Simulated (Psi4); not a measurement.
# CH3NS (thioformamide): levels of theory compared

Wanted: a comparison of 3 runs (BHLYP/aug-cc-pVDZ, CAM-B3LYP/aug-cc-pVDZ, wB97X/aug-cc-pVDZ) of CH3NS (thioformamide). 

The calculation is run with Psi4 1.11.

1 further run of the same task is left out (set aside as unsound or not needed).

**Experimental background.**

**Q: What are the rotational constants in the ground state?**
A: Millimeter-wave absorption of the vapour at room temperature and about 10 Pa gives A₀ = 61754.8024 ± 0.0081, B₀ = 6101.80024 ± 0.00014 and C₀ = 5549.82889 ± 0.00013 MHz for the parent isotopologue [1]. The uncertainties are one standard deviation, and the constants refer to the A-reduction; the S-reduction moves B and C by about 0.03 MHz, far more than their errors [1]. Zero-point motion separates these constants from equilibrium ones by up to roughly 1%, so a calculated geometry needs a vibrational correction before a finer comparison.

**Q: How do isotopic substitution and vibrational excitation change them?**
A: Samples of natural abundance gave A₀, B₀ and C₀ as follows: 61632.104, 5952.38931 and 5424.98705 MHz for ³⁴S; 60002.038, 6085.09318 and 5521.38188 MHz for ¹³C; 61319.746, 5919.64877 and 5395.37815 MHz for ¹⁵N [1]. Their uncertainties are below 0.1 MHz in A₀ and below 0.001 MHz in B₀ and C₀ [1].
For the parent species, A, B and C are 61118.626, 6098.12788 and 5552.46610 MHz in v₁₂ = 1, and 61890.776, 6101.04527 and 5544.50067 MHz in v₉ = 1 [1]. These two states were fitted with Coriolis coupling between them [1], so their constants depend on how that coupling is modelled. The ground-state set is therefore the cleaner test of a computed structure.

**Q: What is known of the dipole moment?**
A: The component along the a axis is 3.99 ± 0.02 D, a value quoted from earlier work, which found the b-component to be weak [1].

**Q: Where are the infrared bands?**
A: In solid argon at 3 K the strongest bands lie at 3519.4, 3402.2, 1597.6, 1432.0, 1287.6 and 393.1 cm⁻¹ [2]. By position, the upper two are the antisymmetric and symmetric NH₂ stretches. All six are observed band positions in a host, not harmonic frequencies of the free molecule.

**Q: Which bands from the same experiments belong to another molecule?**
A: UV irradiation of the matrix produces new bands, assigned to four conformers of the thiolimine tautomer, HN=CH–SH [2]. They should not be set beside a calculation on thioformamide. In the labels below, the first letter gives the S–H orientation and the second the N–H orientation (c for s-cis, t for s-trans).
The CN torsion is placed at 940.0 cm⁻¹ for cc and 912.7 cm⁻¹ for tc [2]. The N–H bend is placed at 1162.2 cm⁻¹ for cc, at 1171.8 and 1173.2 cm⁻¹ for ct, and at 1176.9 cm⁻¹ for tt [2]. Four further bands, at 1346.2 (ct), 1349.3 (cc), 1352.7 (tc) and 1358.0 cm⁻¹ (tt), are described as C–H stretches [2], though their position is that of a C–H bend. The conformers were told apart by their response to the irradiation wavelength and with the help of computed spectra [2], so the closely spaced bands are not an independent check on such calculations.

Sources

[1] "Millimeter- and submillimeter-wave spectroscopy of thioformamide and interstellar search toward Sgr B2(N)" (2020, arXiv:2009.07592)
[2] "Characterization of the Simplest Thiolimine: The Higher Energy Tautomer of Thioformamide" (2021, doi:10.1002/chem.202005188)

This is context; the session makes no direct comparison.

## (1) The system as given

CH3NS has 6 atoms, charge 0, and is taken as a singlet. As SMILES, `NC=S`. The N1–C2 distance was set to 2.001 Å, away from the relaxed value.

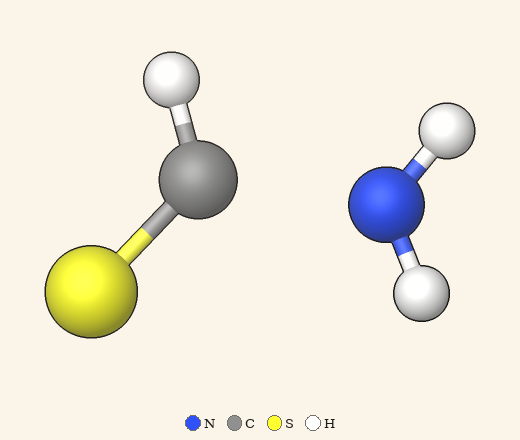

Viewed from a chosen angle; nitrogen blue, carbon grey, sulfur yellow, hydrogen white.

## (2) The energy at BHLYP/aug-cc-pVDZ (run 1)

ch3ns.xyz

```xyz
6
CH3NS
N     -1.210969    -0.143309    -0.678650
C      0.513110     0.141070     0.297200
S      1.569440    -1.020450     0.735440
H     -1.480619    -1.078689    -0.937770
H     -1.814619     0.624051    -0.916920
H      0.699650     1.192950     0.524900
```

ch3ns.py

```python
import psi4

psi4.set_memory(2200000000)
psi4.set_num_threads(1)
psi4.set_output_file('run.log', False)

with open('ch3ns.xyz') as f:
    atoms = ''.join(f.readlines()[2:])
mol = psi4.geometry('0 1\n' + atoms + 'symmetry c1')

psi4.set_options({
    'reference': 'rks',
    'puream': True,
    'e_convergence': 1e-09,
    'd_convergence': 1e-08,
    'scf_type': 'pk',
    'dft_radial_points': 99,
    'dft_spherical_points': 590,
})

result, w = psi4.energy("bhhlyp/aug-cc-pVDZ", return_wfn=True)
psi4.oeprop(w, "WIBERG_LOWDIN_INDICES", "QUADRUPOLE", "LOWDIN_CHARGES")
print(f'total energy {result:.8f} hartree = {result * 27.211386:.5f} eV')
```

Run with:

```console
$ python ch3ns.py
```

run.log:

```text
[...]
  Running in c1 symmetry.
[...]
  Nuclear repulsion =   83.310066137333123
[...]
  Multiplicity = 1
[...]
  Nalpha       = 16
  Nbeta        = 16
[...]
    Number of basis functions: 100
[...]
   @RKS iter   1:  -492.38292821414791   -6.19306e-01   7.48195e-03 DIIS/ADIIS
[...]
   @RKS iter  13:  -492.67267700410281   -4.25757e-11   9.18225e-09 DIIS
[...]
  @RKS Final Energy:  -492.67267700410281
   => Energetics <=
    Nuclear Repulsion Energy =             83.3100661373331235
    One-Electron Energy =                -842.1954523083534241
    Two-Electron Energy =                 286.2388267999231743
    DFT Exchange-Correlation Energy =     -20.0261176330056934
    Empirical Dispersion Energy =           0.0000000000000000
    VV10 Nonlocal Energy =                  0.0000000000000000
    Total Energy =                       -492.6726770041028090
[...]
 Multipole Moments:
 ------------------------------------------------------------------------------------
     Multipole            Electronic (a.u.)      Nuclear  (a.u.)        Total (a.u.)
 ------------------------------------------------------------------------------------
 L = 1.  Multiply by 2.5417464519 to convert [e a0] to [Debye]
 Dipole X            :          4.0244186           -4.0974749           -0.0730562
 Dipole Y            :         -1.7095112            2.1624478            0.4529366
 Dipole Z            :          1.9942248           -1.9801143            0.0141104
 Magnitude           :                                                    0.4590075
 L = 2.  Multiply by 1.3450342976 to convert [e a0^2] to [Debye ang]
 Quadrupole XX       :       -190.9916169          172.1976289          -18.7939879
 Quadrupole XY       :         50.7633020          -51.1770530           -0.4137510
[...]
```

On the terminal:

```text
total energy -492.67267700 hartree = -13406.30639 eV
```

Wall time 22 s (1 thread of AMD EPYC 7R43 (Zen 3), shared host); peak memory 0.97 GiB.

## (3) Energy and forces at CAM-B3LYP/aug-cc-pVDZ (run 2)

input.in

```
memory 2200 MB

molecule system {
  0 1
  N     -2.28839976    -0.27081476    -1.28246263
  C      0.96963737     0.26658366     0.56162660
  S      2.96581177    -1.92837102     1.38978018
  H     -2.79796440    -2.03842678    -1.77212847
  H     -3.42913293     1.17928548    -1.73272768
  H      1.32214688     2.25434878     0.99191724
  units au
  symmetry c1
}

set {
  reference rks
  puream true
  e_convergence 1e-09
  d_convergence 1e-08
  scf_type pk
  dft_radial_points 99
  dft_spherical_points 590
}

E, wfn = gradient("cam-b3lyp/aug-cc-pVDZ", return_wfn=True)
oeprop(wfn, "LOWDIN_CHARGES", "WIBERG_LOWDIN_INDICES", "MAYER_INDICES", title="CAM-B3LYP")
```

Run with:

```console
$ psi4 input.in input.out -n 1
```

input.out:

```text
[...]
  Running in c1 symmetry.
[...]
  Nuclear repulsion =   83.310066218943334
[...]
  Multiplicity = 1
[...]
  Nalpha       = 16
  Nbeta        = 16
[...]
    Number of basis functions: 100
[...]
   @RKS iter   1:  -492.37773298077525   -5.77718e-01   8.08373e-03 ADIIS/DIIS
[...]
   @RKS iter  14:  -492.70257651244947   -5.62750e-12   5.26628e-09 DIIS
[...]
  @RKS Final Energy:  -492.70257651244947
   => Energetics <=
    Nuclear Repulsion Energy =             83.3100662189433336
    One-Electron Energy =                -842.2109036005136886
    Two-Electron Energy =                 295.3898996213842452
    DFT Exchange-Correlation Energy =     -29.1916387522633727
    Empirical Dispersion Energy =           0.0000000000000000
    VV10 Nonlocal Energy =                  0.0000000000000000
    Total Energy =                       -492.7025765124494683
[...]
  -Total Gradient:
     Atom            X                  Y                   Z
    ------   -----------------  -----------------  -----------------
       1       -0.082127371899    -0.012808102703    -0.046410398810
       2        0.042171491444     0.043463136225     0.028235464305
       3        0.034416227297    -0.023406928495     0.016003944954
       4       -0.006693344584     0.003669270412    -0.003213152132
       5       -0.003292604207    -0.007274981788    -0.002663026494
       6        0.015531645928    -0.003644611176     0.008050203643
[...]
```

It took 50 s on 1 thread of AMD EPYC 7R43 (Zen 3), shared host; peak memory 1.1 GiB.

## (4) Energy and gradient at wB97X/aug-cc-pVDZ (run 3)

job.py

```python
import psi4

psi4.set_memory('2200 MB')
psi4.set_num_threads(1)
psi4.set_output_file('run.log', False)

mol = psi4.geometry("""
0 1
N     -1.210969    -0.143309    -0.678650
C      0.513110     0.141070     0.297200
S      1.569440    -1.020450     0.735440
H     -1.480619    -1.078689    -0.937770
H     -1.814619     0.624051    -0.916920
H      0.699650     1.192950     0.524900
symmetry c1
no_reorient
no_com
""")

psi4.set_options({
    'reference': 'rks',
    'puream': True,
    'e_convergence': 1e-09,
    'd_convergence': 1e-08,
    'scf_type': 'pk',
    'dft_radial_points': 99,
    'dft_spherical_points': 590,
})

result, w = psi4.gradient('wb97x/aug-cc-pVDZ', return_wfn=True)
psi4.oeprop(w, 'LOWDIN_CHARGES', 'MAYER_INDICES', 'DIPOLE')
print('gradient / Eh bohr^-1')
print(result.np.round(6))
print(f'energy = {w.energy():.10f} Eh')
```

Run with:

```console
$ python job.py
```

run.log:

```text
[...]
  Running in c1 symmetry.
[...]
  Nuclear repulsion =   83.310066137333123
[...]
  Multiplicity = 1
[...]
  Nalpha       = 16
  Nbeta        = 16
[...]
    Number of basis functions: 100
[...]
   @RKS iter   1:  -492.47129908284757   -7.74587e-01   6.92664e-03 DIIS/ADIIS
[...]
   @RKS iter  14:  -492.70730342546887   -1.87583e-12   3.48263e-09 DIIS
[...]
  @RKS Final Energy:  -492.70730342546887
   => Energetics <=
    Nuclear Repulsion Energy =             83.3100661373331235
    One-Electron Energy =                -842.2032492770950967
    Two-Electron Energy =                 294.8751832696487440
    DFT Exchange-Correlation Energy =     -28.6893035553556466
    Empirical Dispersion Energy =           0.0000000000000000
    VV10 Nonlocal Energy =                  0.0000000000000000
    Total Energy =                       -492.7073034254688650
[...]
  -Total Gradient:
     Atom            X                  Y                   Z
    ------   -----------------  -----------------  -----------------
       1       -0.084923616281    -0.012773031264    -0.047934305397
       2        0.044872999383     0.045721128669     0.029981216771
       3        0.036142837776    -0.024727455507     0.016789451297
       4       -0.007087605106     0.002992019963    -0.003509268031
       5       -0.003950058746    -0.006761142412    -0.002960583578
       6        0.015110140722    -0.004647087442     0.007700084079
[...]
```

On the terminal:

```text
gradient / Eh bohr^-1
[[-0.084924 -0.012773 -0.047934]
 [ 0.044873  0.045721  0.029981]
 [ 0.036143 -0.024727  0.016789]
 [-0.007088  0.002992 -0.003509]
 [-0.00395  -0.006761 -0.002961]
 [ 0.01511  -0.004647  0.0077  ]]
energy = -492.7073034255 Eh
```

It took 50 s on 1 thread of AMD EPYC 7R43 (Zen 3), shared host; peak memory 1.1 GiB.

## (5) Overview of the runs

```csv
run,level,task,energy (Eh),dipole moment (D),HOMO energy (eV),LUMO energy (eV),wall time
1,BHLYP/aug-cc-pVDZ,energy,-492.672677,1.17,-8.07,-1.70,22 s
2,CAM-B3LYP/aug-cc-pVDZ,gradient,-492.702577,1.10,-8.18,-1.59,50 s
3,wB97X/aug-cc-pVDZ,gradient,-492.707303,1.16,-9.20,-0.60,50 s
```

## (6) Outcome

| quantity | value |
| --- | --- |
| run 3: total energy | -492.70730 Eh |
| run 3: dipole moment | 1.16 D |
| run 3: HOMO energy | -9.20 eV |
| run 3: LUMO energy | -0.60 eV |
| run 3: HOMO–LUMO gap | 8.61 eV |
| run 3: largest force on an atom | 5.057 eV/Å |

**Reading.** The dipole moment (its size) runs from 1.10 D (CAM-B3LYP/aug-cc-pVDZ) to 1.17 D (BHLYP/aug-cc-pVDZ). The HOMO–LUMO gap runs from 6.38 eV (BHLYP/aug-cc-pVDZ) to 8.61 eV (wB97X/aug-cc-pVDZ). Totals of different functionals can't be ranked against each other. All runs together took 2 min, the longest 50 s.
